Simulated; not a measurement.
# MoS₂: two normal modes frozen in, part 4 of 4

Aim: map the energy of MoS2 (R3m, No. 160; 3 atoms in the cell) over two coordinates, and find its wells, ridges and stiffness.

DFT PBEsol+D3(BJ), scalar-relativistic, plane waves, PAW. Earlier steps stand in the parts before.

## (14) The run at (−0.038 Å, 0.06 Å)

The input, input.yaml:

```yaml
crystal:
  lattice:
    - [1.5578594051, 0.8994305469, 5.7856907587]
    - [-1.5578594051, 0.8994305469, 5.7856907587]
    - [0.0, -1.7988610938, 5.7856907587]
  atoms:
    - { symbol: Mo, position: [3.88841e-05, -0.0127823201, 0.0128600883] }
    - { symbol: S, position: [0.7564687526, 0.7636174218, 0.7493200834] }
    - { symbol: S, position: [0.5767923634, 0.608015327, 0.5455693998] }
basis:
  ecutwfc: 420
kpoints:
  mp_grid: { grid: [12, 12, 12] }
hamiltonian:
  xc: pbesol
  pseudopotentials: { kind: paw, paw: { folder: soft_1 } }
  dispersion: d3bj
scf:
  occupations: { method: gaussian, width: 0.05 }
output:
  forces: true
  stress: true
  eigenvalues: true
```

Launch:

```sh
> dft run input.yaml --threads 1 --pin off --max-ram 2048MiB --backend cpu --events-out ev --progress --plain --runs-dir out
```

Log (excerpt; [...] marks lines left out):

```text
[...]
SCF converged after 7 iterations
Free energy (F): -6671.244530 eV
[...]
E sigma→0 (E₀):  -6671.244530 eV
Fermi energy:    12.966189 eV
[...]
--- Forces (eV/Å), atoms counted from 1 ---
  atom   1  Mo    -0.99756600     1.87654926     0.17782915
  atom   2  S      0.35817258    -0.57706537     0.05543368
  atom   3  S      0.63938631    -1.29948387    -0.23325708
[...]
--- Stress (GPa, compression-positive) ---
       -1.671280       1.355571      -1.256624
        1.355571       2.729569       3.400050
       -1.256624       3.400050       1.425556
  P = ⅓ Tr σ = 0.8279 GPa (8.279 kbar)
--- Band table (eV; the first three rows and the last of 868) ---
  k-point 0: bands = ["-48.9116", "-23.1522", "-22.8604", "-22.8202", "-2.9433", "-0.8384", "4.9852", "9.0339", "9.2586", "9.8058", "10.7195", "11.0489", "11.8216", "14.0309", "14.8304", "15.0274", "15.2486"]
[...]
```

Run time: 2.2 min. Hardware: 1 thread of Arm Neoverse N1, shared host; peak memory 0.91 GiB.

Energy on the map's scale: 121 meV.

## (15) Changing settings: xc_grid 2, accuracy low, ecutwfc left out

input.yaml, as its differences from that of step 14:

```diff
@@ -10,3 +10,3 @@
 basis:
-  ecutwfc: 420
+  xc_grid: 2
 kpoints:
@@ -21,3 +21,4 @@
   forces: true
+  eigenvalues: true
   stress: true
-  eigenvalues: true
+accuracy: low
```

Launch:

```sh
> dft run input.yaml --threads 1 --pin off --max-ram 2048MiB --backend cpu --events-out ev --progress --plain --runs-dir out
```

Log (excerpt; [...] marks lines left out):

```text
Warning: <dir> the record states the generating functional pbe (its physics header spells it `PBE`), which answers neither for hamiltonian.xc's functional nor for the pbesol family's — results may be inconsistent (PPs are generated against a specific XC)
[...]
Warning: RAYON_NUM_THREADS=1 ignored (pool sized by the plan → 1); use --threads N
[...]
[... 4 set-up lines as earlier in the session ...]
[...]
--- Forces (eV/Å), atoms counted from 1 ---
  atom   1  Mo    -0.99756600     1.87654926     0.17782915
  atom   2  S      0.35817258    -0.57706537     0.05543368
  atom   3  S      0.63938631    -1.29948387    -0.23325708
[...]
--- Stress (GPa, compression-positive) ---
       -1.671280       1.355571      -1.256624
        1.355571       2.729569       3.400050
       -1.256624       3.400050       1.425556
  P = ⅓ Tr σ = 0.8279 GPa (8.279 kbar)
--- Band table (eV; the first three rows and the last of 868) ---
  k-point 0: bands = ["-48.9116", "-23.1522", "-22.8604", "-22.8202", "-2.9433", "-0.8384", "4.9852", "9.0339", "9.2586", "9.8058", "10.7195", "11.0489", "11.8216", "14.0309", "14.8304", "15.0274", "15.2486"]
[...]
```

Wall time 2.1 min (1 thread of Arm Neoverse N1, shared host); peak memory 0.9 GiB.

```tsv
run	ending	energy change	pressure (GPa)	gap (eV)	force (eV/Å)	cycles	time
step 14	converged	0	0.8	0.47	2.13	7	2.2 min
variant	converged	0.0 meV/atom	0.8	0.47	2.13	7	2.1 min
```

The changed keys (xc_grid, accuracy and ecutwfc) make no visible difference here (energy 0.0 meV/atom).

## (16) Point (0.000 Å, −0.03 Å)

The input, input.yaml:

```yaml
crystal:
  lattice:
    - [1.5578594051, 0.8994305469, 5.7856907587]
    - [-1.5578594051, 0.8994305469, 5.7856907587]
    - [0.0, -1.7988610938, 5.7856907587]
  atoms:
    - { symbol: Mo, position: [3.88841e-05, 0.0064348348, -0.0063570666] }
    - { symbol: S, position: [0.7564687526, 0.7468401559, 0.7660973493] }
    - { symbol: S, position: [0.5767923634, 0.5672789929, 0.5863057339] }
basis:
  ecutwfc: 420
kpoints:
  mp_grid: { grid: [12, 12, 12] }
hamiltonian:
  xc: pbesol
  pseudopotentials: { kind: paw, paw: { folder: soft_1 } }
  dispersion: d3bj
scf:
  occupations: { method: gaussian, width: 0.05 }
output:
  forces: true
  stress: true
  eigenvalues: true
  write_density: true
  write_potential: true
  elf: true
  volumetric_format: npy
```

Launch:

```sh
> dft run input.yaml --threads 1 --pin off --max-ram 2048MiB --backend cpu --events-out ev --progress --plain --runs-dir out
```

Log:

```text
Warning: <dir> the record states the generating functional pbe (its physics header spells it `PBE`), which answers neither for hamiltonian.xc's functional nor for the pbesol family's — results may be inconsistent (PPs are generated against a specific XC)
Warning: <dir> the record states the generating functional pbe (its physics header spells it `PBE`), which answers neither for hamiltonian.xc's functional nor for the pbesol family's — results may be inconsistent (PPs are generated against a specific XC)
Warning: RAYON_NUM_THREADS=1 ignored (pool sized by the plan → 1); use --threads N
basis.fft_grid_basis auto: the FFT boxes are laid along the combinations [[1, -1, 0], [0, 1, 0], [0, -1, 1]] of the cell's own vectors, 3.116, 6.059 and 3.116 Å long. The dense box has 24×45×24 points. Along the cell's own vectors, as sized, it would have 45×45×45, 3.52 times as many. basis.fft_grid_basis: typed keeps the cell's own vectors: state it where this run's energies or levels are differenced outside the engine with another run's, or held beside a run that keeps those vectors. Those combinations have planes normal to reciprocal vector 3, as the cell's own vectors have. Each planar average written beside output.write_density, output.write_potential has a row for each plane of the box: 24. The volumetric files lie along those combinations, not along the cell's own vectors: a cube or XSF file states them, and fields.json those of NumPy files.
[... 7 set-up lines as earlier in the session ...]
Crystal: 3 atoms, lattice volume = 48.641 Å³
Basis set: ecut = 420 eV, 955 PW (Γ), FFT grids on a1−a2, a2, −a2+a3, exchange–correlation on 48×90×48 points (8 copies of the dense FFT grid, shifted against one another)
Bands: 17, of which v1, the nominal top of the filled ones, is band 13 counted from 1 (12 counted from 0)
Symmetry: 1 space group operations
Space group: P1 (ITA 1), of the structure as read, at distance tolerance 3.7e-5 Å
k-points: 868 of 1728 (time reversal used)
[... 10 set-up lines as earlier in the session ...]
SCF iter   1: F=—  HF=-6672.142014 eV  |F-HF|=—  |Δ(HF+E_count)|=         —  Δρ=6.17e-2  dr2=2.33e0  ethr=3.10e-3  ⟨swp⟩=6.2  Hψ=89879  notcnv=0
preconditioner: auto → none  [insulator: Δε(μ)=0.324 eV  Ē_g=8.763 eV  σ=0.050 eV  W_gap=1.00  n_scr=16 (ndim 8)  ℏωp=22.6 eV  f_vac=0.000  D(μ)=0.00/eV (n_scr^D=0)  ε∞_Penn≈7.6]
SCF iter   2: F=—  HF=-6671.432494 eV  |F-HF|=—  |Δ(HF+E_count)|=   7.10e-1  Δρ=2.55e-2  dr2=5.36e-1  ethr=3.10e-3  ⟨swp⟩=3.1  Hψ=38226  notcnv=0
SCF iter   3: F=—  HF=-6671.353531 eV  |F-HF|=—  |Δ(HF+E_count)|=   7.90e-2  Δρ=1.37e-2  dr2=7.85e-2  ethr=2.06e-3  ⟨swp⟩=2.4  Hψ=22327  notcnv=0
SCF iter   4: F=—  HF=-6671.339406 eV  |F-HF|=—  |Δ(HF+E_count)|=   1.41e-2  Δρ=2.58e-3  dr2=4.37e-3  ethr=3.02e-4  ⟨swp⟩=2.4  Hψ=24265  notcnv=0
SCF iter   5: F=—  HF=-6671.338724 eV  |F-HF|=—  |Δ(HF+E_count)|=   6.82e-4  Δρ=3.21e-4  dr2=3.97e-5  ethr=1.68e-5  ⟨swp⟩=2.4  Hψ=22426  notcnv=0
SCF iter   6: F=—  HF=-6671.338735 eV  |F-HF|=—  |Δ(HF+E_count)|=   1.08e-5  Δρ=6.24e-5  dr2=1.78e-6  ethr=1.53e-7  ⟨swp⟩=2.4  Hψ=25504  notcnv=0
SCF iter   7: F=-6671.338735 eV  HF=-6671.338735 eV  |F-HF|=1.10e-8  |Δ(HF+E_count)|=   1.22e-7  Δρ=8.07e-6  dr2=2.55e-8  ethr=3.85e-10  ⟨swp⟩=11.7  Hψ=134512  notcnv=0
SCF 1 converged in 7 iterations: F = -6671.338735 eV  dr2 = 2.55e-8
SCF converged after 7 iterations
Free energy (F): -6671.338735 eV
Harris-Foulkes:  -6671.338735 eV  (|F-HF|=1.10e-8)
Internal energy: -6671.338735 eV  (E = F + TS)
E sigma→0 (E₀):  -6671.338735 eV
Fermi energy:    12.989888 eV
--- Per-component energies (eV) ---
  E_band       = -117.732412
  E_kinetic    = 637.350618
  E_local      = -1711.388175  (includes V_loc(G=0)·N_el)
  E_nonlocal   = 219.417955
  E_hartree    = 651.941782
  E_xc         = -353.128753
  E_vxc        = -386.929374  (∫ρ·V_xc dr)
  E_paw        = -4338.801357  (= ΣΔE_a)
  E_vpaw       = -180.070352  (= ΣTr[D̂ρ^β])
  E_aug_tail   = 0.000042  (compensation charges beyond the density's cutoff)
  E_ewald      = -1775.846503
  E_disp       = -1.217543  (pairwise vdW)
  E_core_change = 0.333199  (= ΣΔE_core)
  E_smearing   = -0.000000  (= −TS)
  E_closure    = -0.000000  (closes the sum)
  Σ components = -6671.338735   (vs F -6671.338735, Δ=0.00e0)
--- Forces (eV/Å), atoms counted from 1 ---
  atom   1  Mo     0.54588560    -0.91811543    -0.00011276
  atom   2  S     -0.27523285     0.46171108     0.03202460
  atom   3  S     -0.27065007     0.45639875    -0.03190434
  max |Σ_I F_I| component: 7.51e-6 eV/Å
--- Stress (GPa, compression-positive) ---
        1.202280      -0.605244       0.003859
       -0.605244      -0.962174      -0.004007
        0.003860      -0.004007       0.308560
  P = ⅓ Tr σ = 0.1829 GPa (1.829 kbar)
--- Band table (eV; the first three rows and the last of 868) ---
  k-point 0: bands = ["-48.9152", "-23.1468", "-22.8536", "-22.8334", "-2.9415", "-0.8381", "4.9869", "9.0835", "9.1950", "10.0326", "10.4891", "11.0400", "11.8156", "14.2879", "14.7753", "14.9827", "15.1831"]
  k-point 1: bands = ["-48.9118", "-23.1404", "-22.8694", "-22.8573", "-2.8252", "-0.8058", "5.1221", "8.8458", "9.3085", "9.8468", "10.1126", "11.0504", "11.8587", "14.3041", "14.7374", "14.8465", "15.0070"]
  k-point 2: bands = ["-48.9026", "-23.1229", "-22.9548", "-22.8792", "-2.4924", "-0.7126", "5.4725", "8.2791", "9.2290", "9.5207", "9.6465", "11.0444", "11.5487", "14.0345", "14.6066", "14.6438", "15.3044"]
  k-point 867: bands = ["-48.9152", "-23.1471", "-22.8536", "-22.8334", "-2.3718", "-1.7541", "6.6422", "8.4291", "9.0485", "9.1599", "10.1037", "10.5651", "12.7431", "14.4965", "14.6458", "14.8685", "15.0480"]
```

Wall time 3.1 min (1 thread of Arm Neoverse N1, shared host); peak memory 0.91 GiB.

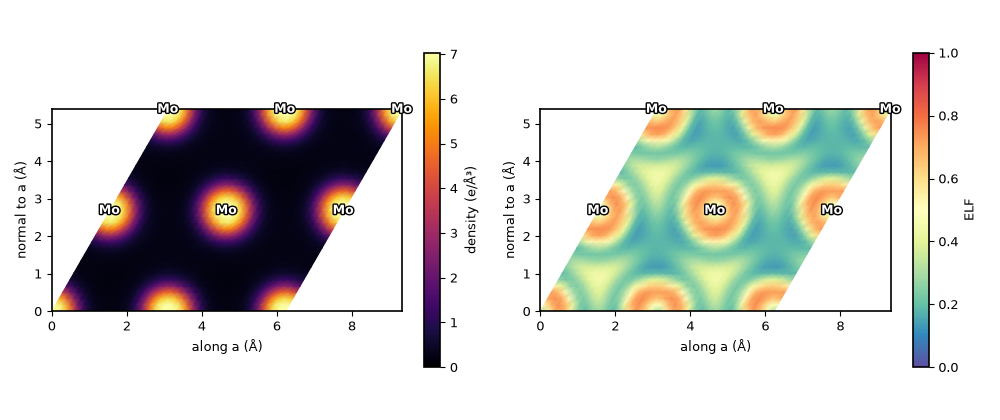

Density (left) and ELF (right) in a lattice plane of the grid's cell (edges 3.12 and 3.12 Å, at 0.000 of the third edge), which holds Mo. Only atoms in the plane are labelled. Both are smooth fields of the valence electrons: close to the nuclei they are not physical.

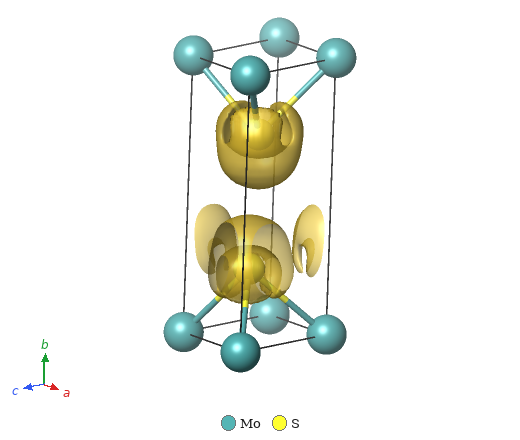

Surface of ELF = 0.80, drawn in one cell.

Maxima of ELF outside the ion cores: 0.94 in the shell around S, 0.9 Å from S; 0.86 on the S–Mo line, 0.8 Å from S.

That is 27 meV from the zero.

## (17) Point (−0.038 Å, −0.03 Å)

The input, input.yaml:

```yaml
crystal:
  lattice:
    - [1.5578594051, 0.8994305469, 5.7856907587]
    - [-1.5578594051, 0.8994305469, 5.7856907587]
    - [0.0, -1.7988610938, 5.7856907587]
  atoms:
    - { symbol: Mo, position: [3.88841e-05, 0.006405532, -0.0063277638] }
    - { symbol: S, position: [0.7564687526, 0.7347316316, 0.7782058736] }
    - { symbol: S, position: [0.5767923634, 0.5794752154, 0.5741095114] }
basis:
  ecutwfc: 420
kpoints:
  mp_grid: { grid: [12, 12, 12] }
hamiltonian:
  xc: pbesol
  pseudopotentials: { kind: paw, paw: { folder: soft_1 } }
  dispersion: d3bj
scf:
  occupations: { method: gaussian, width: 0.05 }
output:
  forces: true
  stress: true
  eigenvalues: true
```

Launch:

```sh
> dft run input.yaml --threads 1 --pin off --max-ram 2048MiB --backend cpu --events-out ev --progress --plain --runs-dir out
```

Log (excerpt; [...] marks lines left out):

```text
[...]
SCF converged after 7 iterations
Free energy (F): -6671.323871 eV
[...]
E sigma→0 (E₀):  -6671.323871 eV
Fermi energy:    12.989241 eV
[...]
--- Forces (eV/Å), atoms counted from 1 ---
  atom   1  Mo     0.56541464    -0.90278144    -0.08844446
  atom   2  S     -0.50607177     0.77903348     0.09287600
  atom   3  S     -0.05934001     0.12373886    -0.00442151
[...]
--- Stress (GPa, compression-positive) ---
        1.181913      -0.557821      -2.071657
       -0.557821      -0.829308       2.933266
       -2.071656       2.933265       0.515855
  P = ⅓ Tr σ = 0.2895 GPa (2.895 kbar)
--- Band table (eV; the first three rows and the last of 868) ---
  k-point 0: bands = ["-48.9144", "-23.1471", "-22.8533", "-22.8328", "-2.9417", "-0.8379", "4.9871", "9.0845", "9.1881", "10.0363", "10.4762", "11.0471", "11.8205", "14.2712", "14.7269", "15.0275", "15.2001"]
[...]
```

It took 2.1 min on 1 thread of Arm Neoverse N1, shared host; peak memory 0.91 GiB.

That is 41 meV from the zero.

## (18) Point (−0.038 Å, 0.03 Å)

input.yaml, as its differences from that of step 17:

```diff
@@ -6,5 +6,5 @@
   atoms:
-    - { symbol: Mo, position: [3.88841e-05, 0.006405532, -0.0063277638] }
-    - { symbol: S, position: [0.7564687526, 0.7347316316, 0.7782058736] }
-    - { symbol: S, position: [0.5767923634, 0.5794752154, 0.5741095114] }
+    - { symbol: Mo, position: [3.88841e-05, -0.0063863694, 0.0064641376] }
+    - { symbol: S, position: [0.7564687526, 0.7539888251, 0.7589486801] }
+    - { symbol: S, position: [0.5767923634, 0.5985019565, 0.5550827703] }
 basis:
```

Launch:

```sh
> dft run input.yaml --threads 1 --pin off --max-ram 2048MiB --backend cpu --events-out ev --progress --plain --runs-dir out
```

Log (excerpt; [...] marks lines left out):

```text
[...]
SCF converged after 7 iterations
Free energy (F): -6671.323906 eV
[...]
E sigma→0 (E₀):  -6671.323906 eV
Fermi energy:    12.995831 eV
[...]
--- Forces (eV/Å), atoms counted from 1 ---
  atom   1  Mo    -0.50448175     0.94373270     0.08949878
  atom   2  S      0.08463215    -0.11998113     0.00438939
  atom   3  S      0.41984613    -0.82374916    -0.09388096
[...]
--- Stress (GPa, compression-positive) ---
       -0.961085       0.682004      -1.536225
        0.682004       1.317003       3.255015
       -1.536225       3.255015       0.510805
  P = ⅓ Tr σ = 0.2889 GPa (2.889 kbar)
--- Band table (eV; the first three rows and the last of 868) ---
  k-point 0: bands = ["-48.9146", "-23.1474", "-22.8531", "-22.8334", "-2.9418", "-0.8380", "4.9867", "9.0776", "9.1954", "10.0214", "10.4885", "11.0515", "11.8194", "14.2829", "14.7801", "14.9745", "15.1851"]
[...]
```

It took 2.1 min on 1 thread of Arm Neoverse N1, shared host; peak memory 0.91 GiB.

Energy on the map's scale: 41 meV.

## (19) The map

13 points were computed, 12 more follow by symmetry. Energies in meV, from the relaxed high-symmetry cell:

```
amplitude of mode 6 (390 cm⁻¹), largest displacement (Å) ↓, amplitude of mode 4 (297 cm⁻¹), largest displacement (Å) →  −0.076  −0.038  0.000  0.038  0.076
                                                                                                                  0.06     165     121    106    121    165
                                                                                                                  0.03      86      41     27     41     86
                                                                                                                  0.00      59      15      0     15     59
                                                                                                                 −0.03      86      41     27     41     86
                                                                                                                 −0.06     165     121    106    121    165
```

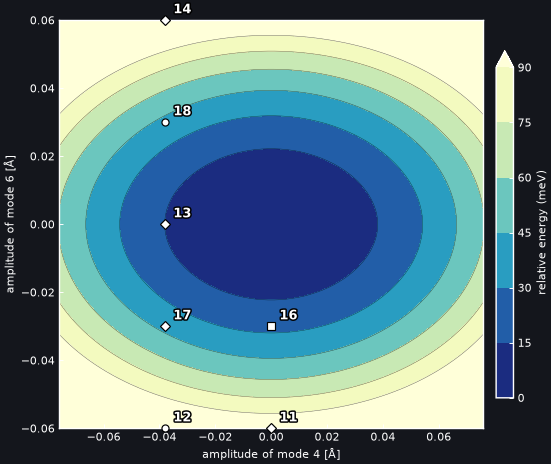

The map; numbers mark the steps of this session that print a point's run. Drawn: filled contours, one colour for all values above the top of the scale. Between grid points the surface is interpolated.

The band gap on the k-mesh (eV) at each point:

| amplitude of mode 6 (390 cm⁻¹), largest displacement (Å) ↓, amplitude of mode 4 (297 cm⁻¹), largest displacement (Å) → | −0.076 | −0.038 | 0.000 | 0.038 | 0.076 |
| --- | --- | --- | --- | --- | --- |
| 0.06 | 0.473 | 0.467 | 0.459 | 0.449 | 0.438 |
| 0.03 | 0.510 | 0.504 | 0.497 | 0.487 | 0.476 |
| 0.00 | 0.529 | 0.540 | 0.549 | 0.540 | 0.529 |
| −0.03 | 0.476 | 0.487 | 0.497 | 0.504 | 0.510 |
| −0.06 | 0.438 | 0.449 | 0.459 | 0.467 | 0.473 |

## (20) Results

What follows sums up all 4 parts. Changes of volume or cell count from the first structure of part 1.

```
                                                                     quantity                                                                                  value
                                                  relaxed cell (conventional)            a = 3.116 Å, b = 3.116 Å, c = 17.357 Å, α = 90.00°, β = 90.00°, γ = 120.00°
                                                         space group (0.01 Å)                                                                          R3m (No. 160)
                                                                       volume                                                                          16.21 Å³/atom
                                                                 lowest point                                                               (0.000 Å, 0.00 Å), 0 meV
                                                       highest computed point                                          (−0.076 Å, −0.06 Å), 165 meV above the lowest
                                                                        modes                                                                   9 from 0 to 472 cm⁻¹
                                                  band gap on the k-mesh (eV)  0.438 at (−0.076 Å, −0.06 Å) to 0.549 at (0.000 Å, 0.00 Å); 0.549 at the lowest point
                                                          time for all points                                                        27 min on 1 thread, shared host
                        step 7, run with max_iter yes please (against step 6)                                                                                refused
step 15, run with xc_grid 2, accuracy low, ecutwfc left out (against step 14)                                                                           0.0 meV/atom
```

The relaxed volume is 8.3 % smaller than at the start. That is more than thermal expansion of the reported cell explains. The cell is stable against its own zone-centre modes, which says nothing of other wave vectors. The lowest computed point is at (0.000 Å, 0.00 Å), which is the relaxed high-symmetry cell itself. The grid shows no other well, apart from its symmetry copies. The highest computed point, (−0.076 Å, −0.06 Å), lies 165 meV above the lowest. Round the minimum the two coordinates are nearly uncoupled. With the other coordinates free, the energies away from the reference would be the same or lower.

The gaps are Kohn-Sham values of a semilocal functional, not quasiparticle or optical gaps. Such gaps usually fall short of the measured ones.
